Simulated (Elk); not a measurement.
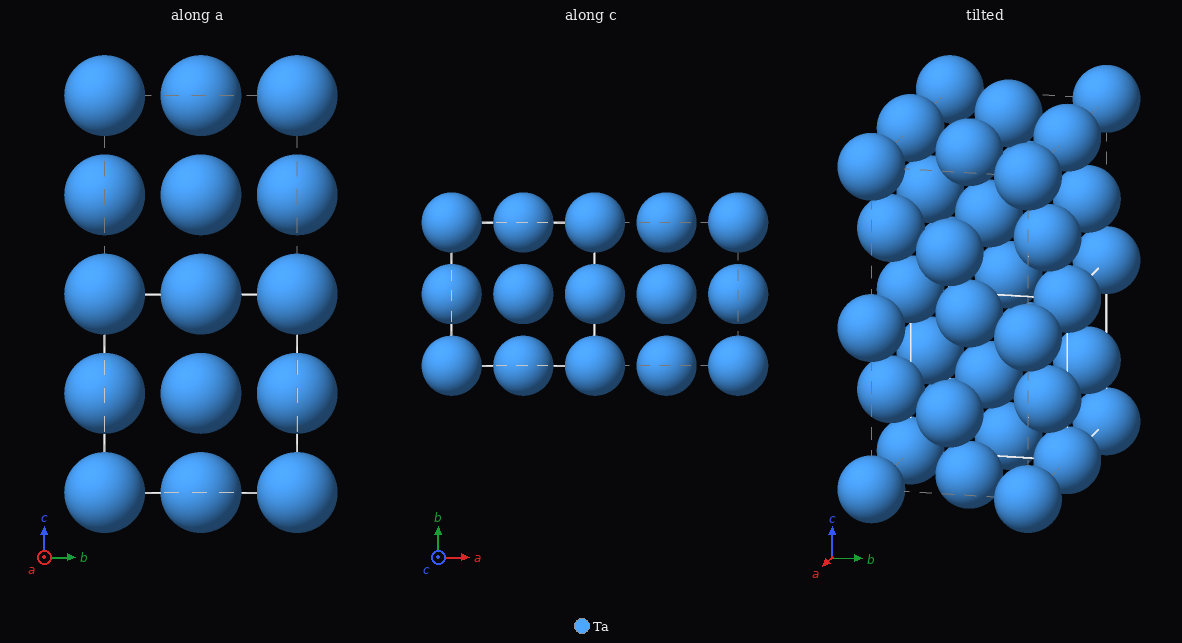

View along the a axis, along the c axis and slightly off an axis, drawn as a spheres-only model. The solid frame is a single drawn cell (a repeat of the simulation cell) within a 2×1×2 block.

- The element is tantalum.
- Strictly the space group is I4/mmm (No. 139, within 0.01 Å). It is a distorted form of a face-centred cubic structure, space group Fm-3m (No. 225) within 0.25 Å: face-centred cubic (Cu type).
- The cell holds four atoms.
- Ta is coordinated by twelve Ta in a cuboctahedral arrangement.

Source of the structure: a structure as deposited in the Crystallography Open Database. The cell was then strained or its atoms displaced on purpose. It went into a calculation with Elk.

Time and hardware: the Elk run behind this took 30 s (wall time) on one thread of Arm Neoverse V1. The command was `OMP_NUM_THREADS=1 elk`. The host was shared with other jobs, which can slow a run.
